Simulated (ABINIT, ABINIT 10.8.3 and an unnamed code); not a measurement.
# RbHO (P2_1/m): Bethe-Salpeter spectra with ABINIT

Aim: follow the lowest exciton of RbHO (P2_1/m) as the mesh is refined.

Calculated with ABINIT 10.8.3 and the unnamed code; LDA and many-body steps on it, plane waves.

## Step 1: Set-up

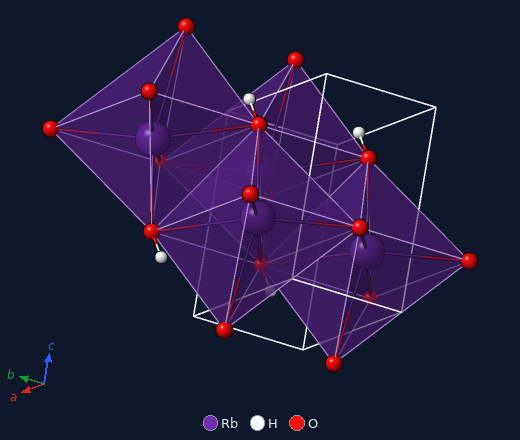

Start, viewed from a free direction; rubidium purple, hydrogen white, oxygen red. 1×2×1 cells are drawn. Some periodic images of atoms are drawn too.

The cell and positions are those that the Materials Project relaxed with its own functionals (PBE, PBE+U or r2SCAN), kept fixed.

## Step 2: Empty states on the mesh, 2×2×2 mesh, 71 bands

This step: ABINIT 10.8.3; DFT, LDA, plane waves, norm-conserving pseudopotentials.

The sums over transitions need many empty states on a uniform mesh; this step solves for them.

Input file run.abi:

```
acell 3*1.0 Angstrom
rprim 
  4.172359117500 0.000000000000 0.000000000000
  0.000000000000 4.156202050000 0.000000000000
  -1.455681873500 0.000000000000 5.771725941300
ntypat 3
znucl 37 1 8
natom 6
typat 1 1 2 2 3 3
xred 
  0.173336760000 0.250000000000 0.288281310000
  0.826663240000 0.750000000000 0.711718690000
  0.477848900000 0.250000000000 0.922349690000
  0.522151100000 0.750000000000 0.077650310000
  0.329041530000 0.250000000000 0.769892590000
  0.670958470000 0.750000000000 0.230107410000
pp_dirpath "pseudos"
pseudos "Rb.upf, H.upf, O.upf"
ecut 36
ngkpt 2 2 2
nshiftk 1
shiftk 0 0 0
kptopt 1
chksymbreak 0
iscf -2
irdden 1
istwfk *1
nband 71
nbdbuf 6
tolwfr 1e-09
nstep 60
prtvol 0
indata_prefix "in"
outdata_prefix "out"
tmpdata_prefix "tmp"
```

The run is started by

```sh
> OMP_NUM_THREADS=1 mpirun -n 4 abinit run.abi > log
```

Numbers of over 12 decimals in the logs are rounded to 6 here.

Output:

```text
.Version 10.8.3 of ABINIT. v10.8.2 released Aug 2026.

 Symmetries : space group P2_1/m (# 11); Bravais mP (primitive monocl.)
[... echo of the input left out ...]
== DATASET  1 ==================================================================
-   mpi_nproc: 4, omp_nthreads: 1 (-1 if OMP is not activated)

--- !DatasetInfo
iteration_state: {dtset: 1, }
dimensions: {natom: 6, nkpt: 8, mband: 71, nsppol: 1, nspinor: 1, nspden: 1, mpw: 7000, }
cutoff_energies: {ecut:  36.0, pawecutdg:  -1.0, }
[...]
0.89260    0.90762    0.93107    0.94494    0.95843    0.99953    0.99988    1.04598
   1.06240    1.08704    1.10559    1.11473    1.14005    1.14312    1.14340    1.18204
   1.18214    1.19217    1.23602    1.23945    1.25599    1.31972    1.32633
 prteigrs : prtvol=0 or 1, do not print more k-points.

== END DATASET(S) ==============================================================
================================================================================

 -outvars: echo values of variables after computation  --------
            nband          71
             nkpt           8
          spgroup          11
 [... the other variables as echoed above ...]

 Calculation completed.
```

It took 18 s on 4 MPI ranks of Intel Xeon 6975P-C (Granite Rapids), shared host; peak memory 0.4 GiB; 70 s of CPU time.

This step gave:

```yaml
gap: 3.002 eV
k_of_the_valence_top: 0, 0, 0.5
k_of_the_conduction_bottom: 0, 0, 0
least_direct_gap: 3.062 eV
k_points_computed: 8
lowest_point_of_the_top_converged_band_above_the_valence_top: 31.35 eV
```

On this mesh the gap is 3.002 eV.

The density comes from a self-consistent run that is not shown.

## Step 3: Screening, 2×2×2 mesh, 65 bands, screening to 98 eV

The RPA dielectric matrix is built and inverted for each q.

This step: RPA screening on LDA, plane waves, norm-conserving pseudopotentials.

Edit run.abi of step 2 so:

```diff
@@ -24,10 +24,11 @@
 chksymbreak 0
-iscf -2
-irdden 1
 istwfk *1
-nband 71
-nbdbuf 6
-tolwfr 1e-09
-nstep 60
-prtvol 0
+occopt 1
+irdwfk 1
+optdriver 3
+nband 65
+ecuteps 3.6
+inclvkb 2
+awtr 1
+symchi 1
 indata_prefix "in"
```

Output:

```text
.Version 10.8.3 of ABINIT. v10.8.2 released Aug 2026.

 Symmetries : space group P2_1/m (# 11); Bravais mP (primitive monocl.)
[... echo of the input left out ...]
== DATASET  1 ==================================================================
-   mpi_nproc: 4, omp_nthreads: 1 (-1 if OMP is not activated)

--- !DatasetInfo
iteration_state: {dtset: 1, }
dimensions: {natom: 6, nkpt: 8, mband: 65, nsppol: 1, nspinor: 1, nspden: 1, mpw: 7000, }
cutoff_energies: {ecut:  36.0, pawecutdg:  -1.0, }
[...]
--------------------------------------------------------------------------------
[... chi0 elements left out ...]
 For q-point:  0.000010 0.000020 0.000030
  dielectric constant =   2.5319
  dielectric constant without local fields =   2.8572

  Average fulfillment of the sum rule on Im[epsilon] for q-point    1 :     49.57  [%]
[... wings left out ...]
  q-point number  2        q = ( 0.500000, 0.000000, 0.000000) [r.l.u.]
--------------------------------------------------------------------------------
[... chi0 elements left out ...]
  Average fulfillment of the sum rule on Im[epsilon] for q-point    2 :     57.55  [%]

 [... 6 further q-points ...]
```

Wall time 14 s (4 MPI ranks); peak memory 0.94 GiB.

This step gave:

```
ε∞ with local fields, on this mesh, along the program's q direction : 2.532
the same without local fields                                       : 2.857
plasma frequency                                                    : 21.00 eV
plane waves in the screening matrix                                 : 227
```

Local fields lower ε∞ by 11 %. On a Γ-centred mesh this coarse the value itself is usually too large, while a short band sum pulls it down.

## Step 4: Self-energy, 2×2×2 mesh, 65 bands, screening to 98 eV

The self-energy is evaluated for the states that the input lists, and the levels follow from it, in one-shot runs by the linearised quasiparticle equation.

This step: G0W0 on LDA, plane waves, norm-conserving pseudopotentials.

Edit run.abi of step 3 so:

```diff
@@ -27,8 +27,17 @@
 irdwfk 1
-optdriver 3
+optdriver 4
 nband 65
+gwcalctyp 0
+ecutsigx 36
+symsigma 1
+nkptgw 2
+kptgw 
+  0.0000000000 0.0000000000 0.5000000000
+  0.0000000000 0.0000000000 0.0000000000
+bdgw 
+  15 18
+  15 18
 ecuteps 3.6
-inclvkb 2
-awtr 1
-symchi 1
+irdscr 1
+ppmodel 1
 indata_prefix "in"
```

Output:

```text
.Version 10.8.3 of ABINIT. v10.8.2 released Aug 2026.

 Symmetries : space group P2_1/m (# 11); Bravais mP (primitive monocl.)
[... echo of the input left out ...]
== DATASET  1 ==================================================================
-   mpi_nproc: 4, omp_nthreads: 1 (-1 if OMP is not activated)

--- !DatasetInfo
iteration_state: {dtset: 1, }
dimensions: {natom: 6, nkpt: 8, mband: 65, nsppol: 1, nspinor: 1, nspden: 1, mpw: 7000, }
cutoff_energies: {ecut:  36.0, pawecutdg:  -1.0, }
[...]
Band     E0 <VxcDFT>   SigX SigC(E0)      Z dSigC/dE  Sig(E)    E-E0       E
[...]
17   2.739  -9.012  -4.345  -2.689   0.872  -0.146  -7.286   1.726   4.465
       18   4.797  -8.030  -3.254  -2.622   0.878  -0.138  -6.138   1.892   6.689

== END DATASET(S) ==============================================================
================================================================================

 -outvars: echo values of variables after computation  --------
           etotal      0.0000000000E+00
            nband          65
             nkpt           8
          spgroup          11
 [... the other variables as echoed above ...]

 Calculation completed.
```

It took 4.8 s on 4 MPI ranks; peak memory 0.73 GiB; 18 s of CPU time.

This step gave:

| Item | Value |
| --- | --- |
| G0W0 gap on the points computed | 5.515 eV |
| starting gap on the mesh | 3.002 eV |
| k of the valence top | 0, 0, 0.5 |
| k of the conduction bottom | 0, 0, 0 |
| least direct G0W0 gap on the computed points | 5.584 eV |

The gap on the mesh goes from 3.00 eV to 5.51 eV, a correction of +2.51 eV.

The gap opens by 2.513 eV; the next steps shift the empty bands rigidly by 2.513 eV.

## Step 5: Excitons

Optical absorption needs the electron-hole interaction, solved here in a basis of vertical transitions on the mesh.

This step: Bethe-Salpeter equation on LDA with a scissors shift, plane waves, norm-conserving pseudopotentials.

Edit run.abi of step 4 so:

```diff
@@ -27,17 +27,17 @@
 irdwfk 1
-optdriver 4
-nband 65
-gwcalctyp 0
-ecutsigx 36
-symsigma 1
-nkptgw 2
-kptgw 
-  0.0000000000 0.0000000000 0.5000000000
-  0.0000000000 0.0000000000 0.0000000000
-bdgw 
-  15 18
-  15 18
+optdriver 99
+bs_calctype 1
+mbpt_sciss 2.513 eV
+bs_loband 11
+nband 22
+bs_exchange_term 1
+bs_coulomb_term 11
+bs_coupling 0
+bs_algorithm 1
+bs_freq_mesh 0 12 0.1 eV
+zcut 0.15 eV
 ecuteps 3.6
+ecutwfn 18
+inclvkb 2
 irdscr 1
-ppmodel 1
 indata_prefix "in"
```

Output:

```text
.Version 10.8.3 of ABINIT. v10.8.2 released Aug 2026.

 Symmetries : space group P2_1/m (# 11); Bravais mP (primitive monocl.)
[... echo of the input left out ...]
== DATASET  1 ==================================================================
-   mpi_nproc: 4, omp_nthreads: 1 (-1 if OMP is not activated)

--- !DatasetInfo
iteration_state: {dtset: 1, }
dimensions: {natom: 6, nkpt: 8, mband: 22, nsppol: 1, nspinor: 1, nspden: 1, mpw: 2483, }
cutoff_energies: {ecut:  18.0, pawecutdg:  -1.0, }
electrons: {nelect:   3.20000000E+01, charge:   0.00000000E+00, occopt:   1.00000000E+00, tsmear:   1.00000000E-02, }

 Exciton: Calculation of dielectric properties by solving the Bethe-Salpeter equation
 in frequency domain and reciprocal space on a transitions basis set.
 Based on a program developed by L. Reining, V. Olevano, F. Sottile,
 S. Albrecht, and G. Onida. Incorporated in ABINIT by M. Giantomassi.

.Using double precision arithmetic ; gwpc =  8

[... cell and pseudopotentials left out ...]
--------------------------------------------------------------------------------

 ==== K-mesh for the wavefunctions ====
 Number of points in the irreducible wedge :     8
[... list of points left out ...]
 Together with  4 symmetry operations and time-reversal symmetry
 yields     8 points in the full Brillouin Zone.

 ==== Q-mesh for the screening function ====
 Number of points in the irreducible wedge :     8
[... list of points left out ...]
 Together with  4 symmetry operations and time-reversal symmetry
 yields     8 points in the full Brillouin Zone.

 vcoul_init : cutoff-mode = AUXILIARY_FUNCTION
 q-points for optical limit:   1
     1)      0.000010    0.000020    0.000030
 setmesh: FFT mesh size selected  =    24x   24x   32
          total number of points  =        18432

 ==== Fundamental parameters for the solution of the Bethe-Salpeter equation: ====
 Algorithm: Direct diagonalization.
 Dimension of the v, W matrices,  npweps  = 227
 Cutoff for the wavefunctions,    npwwfn  = 2483
 Number of k-points in the IBZ,   nkibz   = 8
 Highest empty band included,     nband   = 22
 === Spin UP ===
 Number of resonant transitions          288
 Lowest occupied state                   11
 Highest occupied state                  16
 Lowest unoccupied state                 17
 Highest unoccupied state                22
 Minimum frequency [eV]           Emin    =   0.00
 Maximum frequency [eV]           Emax    =  12.00
 Frequency step [eV]              dE      =   0.10
 Lorentzian broadening [eV]       eta     =   0.15
 RPA L0 with KS energies and KS wavefunctions
 Scissors operator energy [eV] =          2.51
 Local fields effects (v term) included
 Excitonic effects (W term) included
 Full W_GG' included
 W is read from an external SCR file
 Resonant-only calculation (Hermitian case)

 Calculating epsilon_Macro(q-->0,w), along the following directions:
 q = (  1.216773  0.000000  0.000000) [r.l.u.]
 q = (  0.000000  1.250016  0.000000) [r.l.u.]
 q = (  0.000000  0.000000  1.735900) [r.l.u.]
 q = (  1.254876  0.000000 -0.437810) [r.l.u.]
 q = (  0.000000  1.250016  0.000000) [r.l.u.]
 q = (  0.000000  0.000000  1.735900) [r.l.u.]
 Number of electrons calculated from density =   31.9808; Expected =   32.0000
 average of density, n =  0.047349
 r_s =    1.7147
 omega_plasma =   20.9899 [eV]

. Writing resonant excitonic Hamiltonian on file out_BSR; file size=   0.00 [Gb].
 Direct diagonalization of the resonant excitonic Hamiltonian, Matrix size= 288
. Using LAPACK sequential version.
 Excitonic eigenvalues in eV up to n=   32
   3.96472   4.07948   4.27470   4.30447   5.60892   5.86144   5.92926   5.97112
   6.06573   6.09093   6.12544   6.21508   6.28165   6.29881   6.37459   6.39171
   6.40728   6.48760   6.52603   6.52698   6.55488   6.61631   6.67203   6.68233
   6.70923   6.78778   6.85255   6.88321   6.90638   6.94227   6.95999   7.01380

 First excitonic eigenvalue=    3.96 [eV]
 Last  excitonic eigenvalue=   14.67 [eV]

 GW  direct gap       5.58  0.00 [eV]
 EXC direct gap       3.96  0.00 [eV]
 EXC binding energy   1.61  0.00 [eV]

 Excitonic eigenvalues up to the GW energy gap [eV]
  1 (  3.96  0.00)
  2 (  4.08  0.00)
  3 (  4.27  0.00)
  4 (  4.30  0.00)

 Macroscopic dielectric function:
 omega [eV] <KS_RPA_nlf>  <GW_RPA_nlf>  <BSE>
   0.0000   1.9448   0.0000   1.6515   0.0000   1.8957   0.0000
   0.1000   1.9452   0.0012   1.6516   0.0003   1.8960   0.0009
   0.2000   1.9464   0.0024   1.6519   0.0006   1.8969   0.0018
   0.3000   1.9484   0.0037   1.6524   0.0009   1.8984   0.0027
   0.4000   1.9513   0.0049   1.6531   0.0012   1.9005   0.0037
   0.5000   1.9549   0.0062   1.6540   0.0015   1.9033   0.0046
   0.6000   1.9595   0.0076   1.6552   0.0018   1.9067   0.0056
   0.7000   1.9650   0.0090   1.6565   0.0021   1.9107   0.0066
   0.8000   1.9715   0.0106   1.6580   0.0025   1.9155   0.0077
   0.9000   1.9790   0.0122   1.6598   0.0028   1.9210   0.0088

 Writing KS-RPA macroscopic dielectric function without local fields to file: out_RPA_NLF_MDF
 Writing GW-RPA macroscopic dielectric function without local fields to file: out_GW_NLF_MDF
 Writing EXC Macroscopic dielectric function to file: out_EXC_MDF

== END DATASET(S) ==============================================================
================================================================================

 -outvars: echo values of variables after computation  --------
           etotal      0.0000000000E+00
            nband          22
             nkpt           8
          spgroup          11
 [... the other variables as echoed above ...]

 Calculation completed.
```

Run time: 5.2 s. Hardware: 4 MPI ranks; peak memory 0.45 GiB; 20 s of CPU time.

This step gave:

```
direct gap of the transition levels                            : 5.575 eV
transitions in the window                                      : 288
first strong exciton (over a fiftieth of the strongest listed) : 3.965 eV
lowest state                                                   : 3.965 eV
binding of the lowest state below the direct gap               : 1.611 eV
Coulomb term of one mesh cell                                  : 1.739 eV
```

The binding is 0.93 times the screened Coulomb term of one mesh cell (1.74 eV), so it is not shown settled.

The lowest state lies at 3.965 eV, 1.611 eV under the direct gap.

Lines within 3 meV are set at the lowest of them, and the highest group, which the list may cut short, is left out; lines within 3 meV are set at the lowest of them, and the highest group, which the list may cut short, is left out. Lines of the exciton spectrum (strongest = 100):

```csv
position (eV),"oscillator strength, relative"
3.965,100
4.080,2.8
4.275,82
4.304,1.6
5.609,25
5.861,2.5
5.929,23
5.971,0.1
6.066,1.0
6.091,10
6.125,20
6.215,0.5
6.282,1.1
6.299,0.1
```

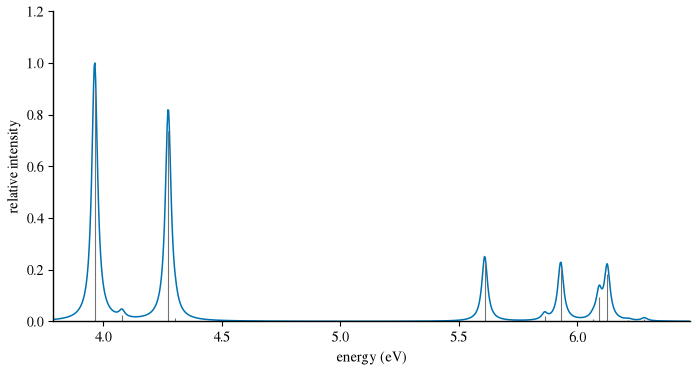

The exciton spectrum, broadened with Lorentzians of width 0.029 eV; bars mark the lines.

The ε₂ has structure finer than the step of the table below, so its rows give means over 0.5 eV, whole bins alone (the curve runs from 0 to 11.9 eV). Peaks (eV: height): BSE 4.00: 3.07, 6.10: 1.40, 6.80: 1.48, 7.60: 2.06, 10.20: 1.17; no electron-hole interaction 5.60: 1.77, 7.10: 1.05, 8.10: 1.68, 9.20: 2.01, 9.80: 1.93, 11.70: 1.63; Kohn-Sham, no shift 3.10: 1.74, 4.60: 1.08, 5.60: 1.68, 6.70: 2.01, 7.30: 1.92, 9.20: 1.63, 10.20: 1.13.

Mean over the three Cartesian directions of q; broadening 0.15 eV; transition window only. Limits: finite bands, cutoff and mesh; no spin-orbit coupling; coarse k mesh; exciton not shown settled in the k mesh. The ε₂ by photon energy; means over each step:

```csv
photon energy (eV),BSE,no electron-hole interaction,"Kohn-Sham, no shift"
0.5,0.00481,0.00157,0.00650
1.0,0.0104,0.00323,0.0146
1.5,0.0178,0.00508,0.0277
2.0,0.0295,0.00735,0.0567
2.5,0.0520,0.0103,0.180
3.0,0.111,0.0144,1.19
3.5,0.451,0.0209,0.910
4.0,2.39,0.0325,0.228
4.5,1.23,0.0599,0.682
5.0,0.276,0.176,0.838
5.5,0.655,1.16,1.39
6.0,1.20,0.946,1.04
6.5,1.25,0.232,1.45
7.0,1.15,0.668,1.61
7.5,1.44,0.839,1.61
8.0,1.36,1.38,1.01
8.5,1.10,1.05,0.559
9.0,0.638,1.43,1.08
9.5,0.516,1.61,1.20
10.0,0.971,1.63,0.790
10.5,0.928,1.03,0.735
11.0,0.591,0.563,0.479
11.5,0.480,1.05,0.292
```

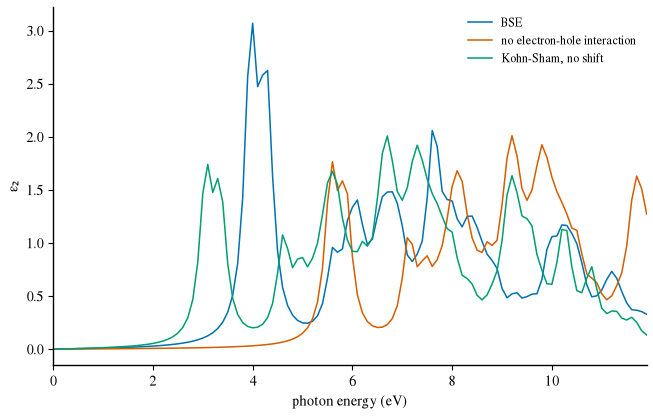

ε₂, plotted against photon energy.

## Step 6: Triplet (no exchange term)

Edit run.abi of step 5 so:

```diff
@@ -30,5 +30,5 @@
 mbpt_sciss 2.513 eV
-bs_loband 11
-nband 22
-bs_exchange_term 1
+bs_loband 13
+nband 19
+bs_exchange_term 0
 bs_coulomb_term 11
@@ -36,3 +36,3 @@
 bs_algorithm 1
-bs_freq_mesh 0 12 0.1 eV
+bs_freq_mesh 0 10 0.1 eV
 zcut 0.15 eV
```

Output:

```text
.Version 10.8.3 of ABINIT. v10.8.2 released Aug 2026.

 Symmetries : space group P2_1/m (# 11); Bravais mP (primitive monocl.)
[... echo of the input left out ...]
== DATASET  1 ==================================================================
-   mpi_nproc: 4, omp_nthreads: 1 (-1 if OMP is not activated)

--- !DatasetInfo
iteration_state: {dtset: 1, }
dimensions: {natom: 6, nkpt: 8, mband: 19, nsppol: 1, nspinor: 1, nspden: 1, mpw: 2483, }
cutoff_energies: {ecut:  18.0, pawecutdg:  -1.0, }
electrons: {nelect:   3.20000000E+01, charge:   0.00000000E+00, occopt:   1.00000000E+00, tsmear:   1.00000000E-02, }

 Exciton: Calculation of dielectric properties by solving the Bethe-Salpeter equation
 in frequency domain and reciprocal space on a transitions basis set.
 Based on a program developed by L. Reining, V. Olevano, F. Sottile,
 S. Albrecht, and G. Onida. Incorporated in ABINIT by M. Giantomassi.

.Using double precision arithmetic ; gwpc =  8

[... cell and pseudopotentials left out ...]
--------------------------------------------------------------------------------

 ==== K-mesh for the wavefunctions ====
 Number of points in the irreducible wedge :     8
[... list of points left out ...]
 Together with  4 symmetry operations and time-reversal symmetry
 yields     8 points in the full Brillouin Zone.

 ==== Q-mesh for the screening function ====
 Number of points in the irreducible wedge :     8
[... list of points left out ...]
 Together with  4 symmetry operations and time-reversal symmetry
 yields     8 points in the full Brillouin Zone.

 vcoul_init : cutoff-mode = AUXILIARY_FUNCTION
 q-points for optical limit:   1
     1)      0.000010    0.000020    0.000030
 setmesh: FFT mesh size selected  =    24x   24x   32
[...]
Number of electrons calculated from density =   31.9808; Expected =   32.0000
 average of density, n =  0.047349
 r_s =    1.7147
 omega_plasma =   20.9899 [eV]

. Writing resonant excitonic Hamiltonian on file out_BSR; file size=   0.00 [Gb].
 Direct diagonalization of the resonant excitonic Hamiltonian, Matrix size= 96
. Using LAPACK sequential version.
 Excitonic eigenvalues in eV up to n=   32
   3.91711   4.02034   4.20768   4.23166   5.60504   5.86024   5.92362   6.00027
   6.08692   6.13902   6.15848   6.26692   6.32199   6.34489   6.36612   6.39196
   6.42626   6.48597   6.50309   6.50979   6.56343   6.63143   6.70405   6.71322
   6.74911   6.83525   6.85991   6.88472   6.91711   6.94123   6.94774   7.03331

 First excitonic eigenvalue=    3.92 [eV]
 Last  excitonic eigenvalue=    9.25 [eV]

 GW  direct gap       5.58  0.00 [eV]
 EXC direct gap       3.92  0.00 [eV]
 EXC binding energy   1.66  0.00 [eV]

 Excitonic eigenvalues up to the GW energy gap [eV]
  1 (  3.92  0.00)
  2 (  4.02  0.00)
  3 (  4.21  0.00)
  4 (  4.23  0.00)

 Macroscopic dielectric function:
 omega [eV] <KS_RPA_nlf>  <GW_RPA_nlf>  <BSE>
   0.0000   1.6089   0.0000   1.3913   0.0000   1.5671   0.0000
   0.1000   1.6092   0.0011   1.3913   0.0002   1.5674   0.0008
   0.2000   1.6103   0.0021   1.3916   0.0005   1.5681   0.0016
[...]
0.8000   1.6325   0.0094   1.3964   0.0020   1.5842   0.0067
   0.9000   1.6392   0.0109   1.3978   0.0022   1.5889   0.0076

 Writing KS-RPA macroscopic dielectric function without local fields to file: out_RPA_NLF_MDF
 Writing GW-RPA macroscopic dielectric function without local fields to file: out_GW_NLF_MDF
 Writing EXC Macroscopic dielectric function to file: out_EXC_MDF

== END DATASET(S) ==============================================================
================================================================================

 -outvars: echo values of variables after computation  --------
           etotal      0.0000000000E+00
            nband          19
             nkpt           8
          spgroup          11
 [... the other variables as echoed above ...]

 Calculation completed.
```

It took 3.2 s on 4 MPI ranks; peak memory 0.39 GiB; 12 s of CPU time.

The lowest triplet lies at 3.917 eV; without spin-orbit coupling triplets are dark, so no spectrum is read.

[end of part 1 of 3]

[Paths, hosts, dates, memory and timing lines, banners, echoed tables and standing remarks are left out of the program output.]

[Logs are printed without paths, hosts, clocks, repeated set-up lines and the standing remarks that a program may print on its own settings, such as how far it seeks lower states.]

[Runs of the session that timed out or met a known fault of the program may be left out.]

[Hosts, paths, dates, database ids (printed as entryN), source tags and the programs' standing remarks are cut or masked in the printed files.]

[G0W0 gaps are taken among the corrected bands and points alone; a level outside them can change the order at an edge.]

[Where the unnamed code stands beside ABINIT at settings called matched, ABINIT's density can come from a denser mesh and the files from another edition; pairs whose starting gaps differed by over 0.03 eV were left out, so agreement reads better than it is.]
